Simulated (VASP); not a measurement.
# Neighbours in PdSb, shell by shell

PdSb (space group P6₃/mmc, No. 194), a = 4.086 Å and c = 5.566 Å. This is the relaxed structure, by PBEsol in VASP.

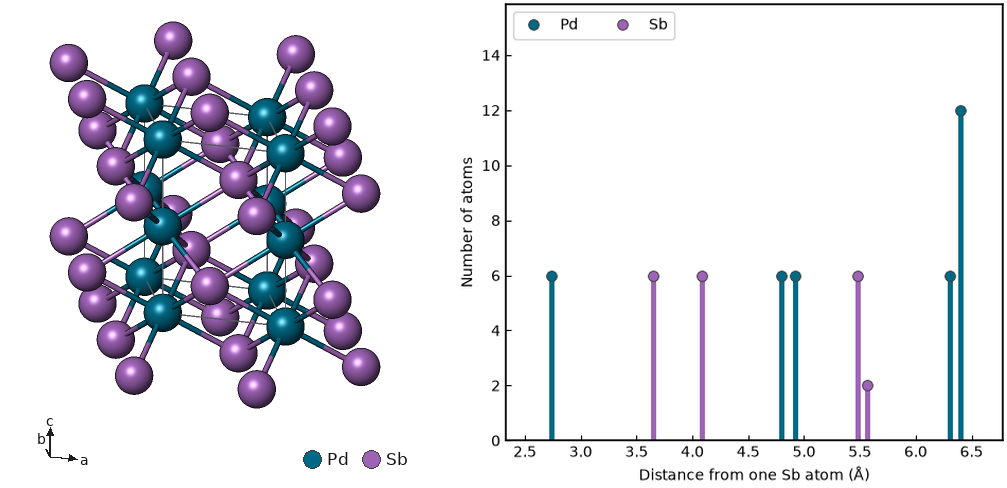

Counting outward from one Sb, the atoms come in shells: 6 Pd at 2.74 Å, 6 Sb at 3.65 Å, 6 Sb at 4.09 Å and 6 Pd at 4.80 Å. These are the distances at which a pair distribution function of the crystal peaks. The nearest other Sb atoms lie 3.65 Å away, 1.33 times as far as the first shell.

| distance (Å) | element | atoms |
| --- | --- | --- |
| 2.739 | Pd | 6 |
| 3.649 | Sb | 6 |
| 4.086 | Sb | 6 |
| 4.795 | Pd | 6 |
| 4.919 | Pd | 6 |
| 5.478 | Sb | 6 |
| 5.566 | Sb | 2 |
| 6.300 | Pd | 6 |
| 6.395 | Pd | 12 |

Cost of the run (VASP, relaxation (driven by ASE), PBEsol, SbPd, 4 atoms, k-mesh 9×9×6, cutoff 400 eV): 57 s of wall time on 4 MPI ranks of Intel Xeon Platinum 8488C (Sapphire Rapids), shared host.
